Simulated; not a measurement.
## KLaNbCrO6: an electron-density study

Space group F-43m; the calculation finds a residual pressure of about −11 GPa at this fixed cell; spin-polarised. Net moment 3.0 μB in the 10-atom cell of the calculation; other magnetic orders weren't tried. The cell comes from a database of computed structures, not from a measurement.

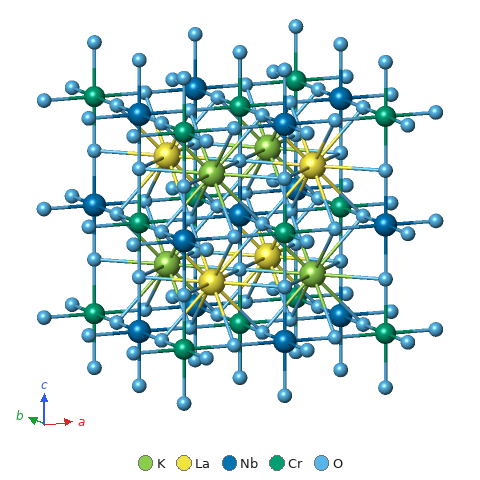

The conventional cell.

```
CELL_PARAMETERS angstrom
7.98931 0.00000 0.00000
0.00000 0.00000 -7.98931
0.00000 7.98931 0.00000
ATOMIC_POSITIONS crystal
K 0.25000 0.75000 0.25000
K 0.75000 0.75000 0.75000
K 0.75000 0.25000 0.25000
K 0.25000 0.25000 0.75000
La 0.75000 0.75000 0.25000
La 0.25000 0.75000 0.75000
La 0.25000 0.25000 0.25000
La 0.75000 0.25000 0.75000
Nb 0.00000 0.50000 0.00000
Nb 0.50000 0.50000 0.50000
Nb 0.50000 0.00000 0.00000
Nb 0.00000 0.00000 0.50000
Cr 0.50000 0.50000 0.00000
Cr 0.00000 0.50000 0.50000
Cr 0.00000 0.00000 0.00000
Cr 0.50000 0.00000 0.50000
O 0.74963 0.50000 0.00000
O 0.24963 0.50000 0.50000
O 0.24963 0.00000 0.00000
O 0.74963 0.00000 0.50000
O 0.25037 0.50000 0.00000
O 0.75037 0.50000 0.50000
O 0.75037 0.00000 0.00000
O 0.25037 0.00000 0.50000
O 0.50000 0.74963 0.00000
O 0.00000 0.74963 0.50000
O 0.00000 0.24963 0.00000
O 0.50000 0.24963 0.50000
O 0.00000 0.75037 0.00000
O 0.50000 0.75037 0.50000
O 0.50000 0.25037 0.00000
O 0.00000 0.25037 0.50000
O 0.50000 0.50000 0.24963
O 0.00000 0.50000 0.74963
O 0.00000 0.00000 0.24963
O 0.50000 0.00000 0.74963
O 0.00000 0.50000 0.25037
O 0.50000 0.50000 0.75037
O 0.50000 0.00000 0.25037
O 0.00000 0.00000 0.75037
```

Computed with an electronic-structure code, DFT PBEsol, scalar-relativistic, plane waves, PAW.

Core electrons are frozen (PAW), so the maps are meaningful between the atoms, not at the nuclei.

## 1. Bonding charge

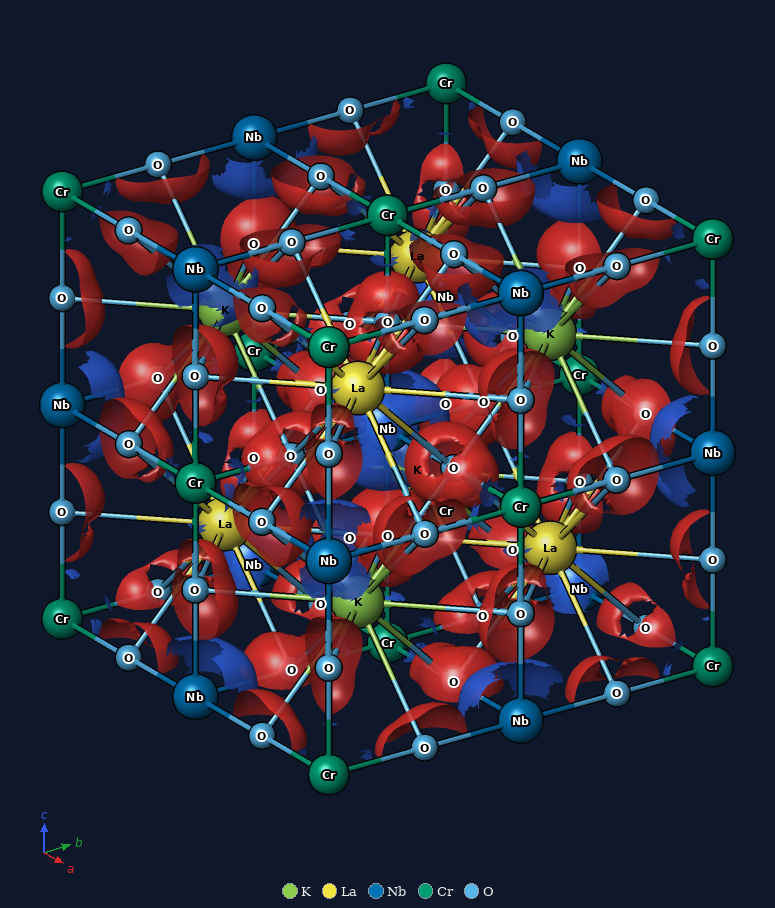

Deformation density (self-consistent density less superposed neutral spherical atoms): red surfaces at +0.1 and blue ones at −0.1 e/Å³, in the conventional cell seen at an oblique angle (the regions close to the nuclei are left out). Cores are masked to 1.0 Å (K), 1.0 Å (La), 1.0 Å (Nb), 0.9 Å (Cr) and 0.6 Å (O).

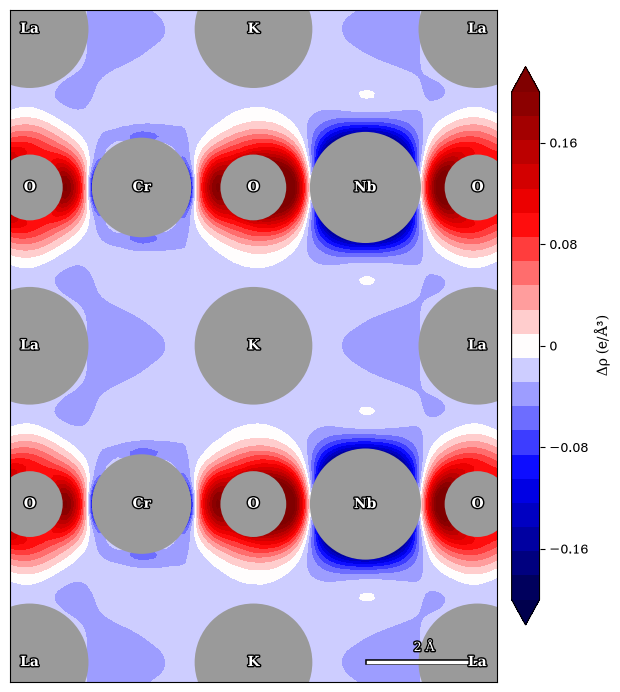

Also shown: a map on the (011) plane of the conventional cell, with grey discs over the atomic cores.

Q: Read the map: where is density gained and where lost?

A: Cr–O (1.99 Å): Δρ is +0.02 e/Å³ at the midpoint (close to a masked core, so read it with care). Nb–O (2.00 Å): Δρ is +0.010 e/Å³ at the midpoint (inside or at the edge of a masked core, so read it with care). K–O (2.82 Å): Δρ is −0.009 e/Å³ at the midpoint, so little or no bond charge builds up halfway. La–O (2.82 Å): Δρ is −0.008 e/Å³ at the midpoint, so little or no bond charge builds up halfway. Over the whole cell, outside the masked cores, the largest gain lies at the edge of the masked core of O, and the largest loss lies at the edge of the masked core of Nb. In all about 0.27 e an atom is rearranged against the free atoms. Bader charges: K +0.81, La +2.11, Nb +2.64, Cr +1.79 and O −1.23 e.

## 2. One group of states

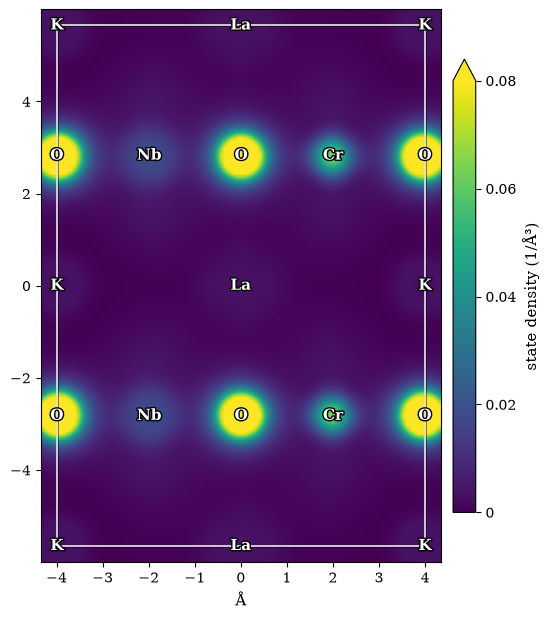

Density of the Kohn–Sham states from −6.9 to −1.6 eV about the valence-band maximum (a separate group of bands), scaled to one electron a cell: a map on the (101) plane of the conventional cell.

Q: Which atoms and orbitals make up these states?

A: Projected on a minimal set of atomic orbitals (Löwdin), they are O 2p (80 %).
In space (atomic cells sized by Bader volumes) the density divides as O about 85 %, Nb little, Cr little, La little and K little.
The group holds 36 electrons when full, in the cell of the calculation (10 atoms).
Up and down spins contribute about equally.

## 3. Change of volume

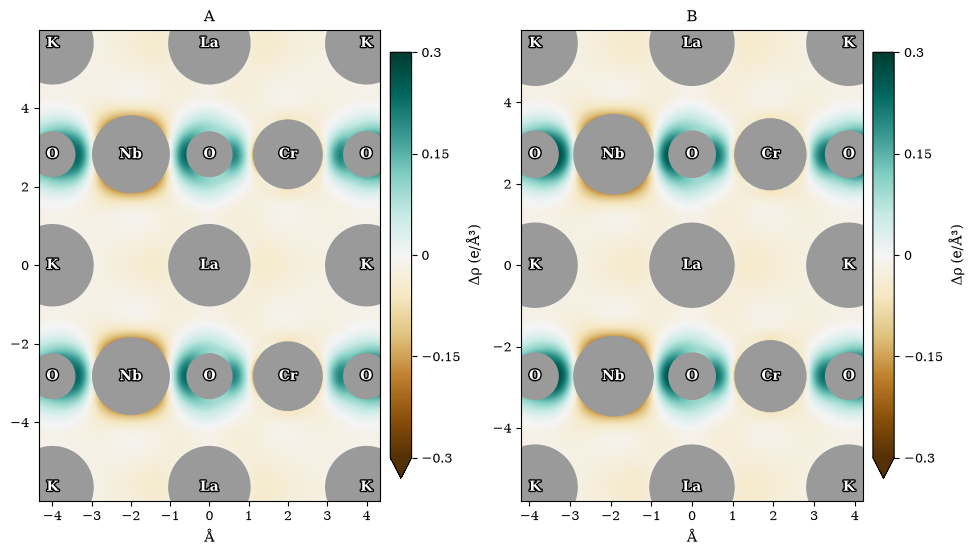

KLaNbCrO6: deformation density on the (110) plane of the conventional cell at two volumes, with the same fractional coordinates and one colour scale. Grey discs cover the cores. Panel B has 90 % of the volume of panel A.

Q: What changes between the database cell and the scaled one?

A: From A to B, K–O goes from 2.82 to 2.73 Å, and Δρ at its midpoint from −0.009 to −0.011 e/Å³.
The pressure is −11 GPa in A and 9 GPa in B.
Bader charges in A: K +0.81, La +2.11, Nb +2.64, Cr +1.79 and O −1.23 e; in B: K +0.79, La +2.08, Nb +2.67, Cr +1.79 and O −1.23 e.
The rearranged charge is 0.27 e an atom in A and 0.27 e in B.
The net moment is 3.00 μB a cell in A and 3.00 μB in B.
The scaled cell isn't relaxed: forces reach 0.9 eV/Å.

## 4. Taking out a sublattice

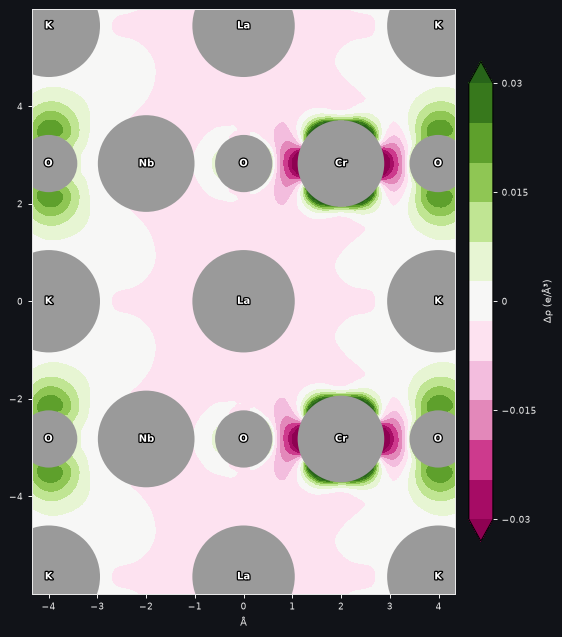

Density of the crystal less the densities of its K sublattice and of the rest (La, Nb, Cr and O), each computed alone with the atoms in place (the rest with spin, the K sublattice without): a map on the (110) plane of the conventional cell, with grey discs over the atomic cores. Cores are masked to 1.0 Å (K), 1.0 Å (La), 1.0 Å (Nb), 0.9 Å (Cr) and 0.6 Å (O).

Q: What does the difference density show?

A: Over the whole cell, outside the masked cores, the largest gain lies at the edge of the masked core of Cr, and the largest loss lies at the edge of the masked core of Cr.
- About 0.4 e is rearranged for each K atom.
- By Bader's partition K carries +0.81 e, so it gives electrons to the rest.

Q: What is E(crystal) − E(K sublattice) − E(rest) for each K atom?

A: E(crystal) − E(K sublattice) − E(rest) is −3.8 eV for each K atom (negative: bound). The references are the frozen sublattices, not the elements, so this isn't a formation energy. A moment in a sublattice run without spin would make it less negative.

## 5. Putting it together

The two pressures give a mean stiffness −ΔP/Δln V of about 190 GPa over this range, with the atoms held at their fractional positions.

Cost: 5 timed runs behind this took 2.9 to 86 s of wall time each (median 83 s), on 2 threads of Arm Neoverse N1. Launch command: `dft run input.yaml --threads 2 --pin off --max-ram 4096MiB --backend cpu --events-out ev --progress --plain --runs-dir out`. The hosts were shared with other jobs. The program was a development build.
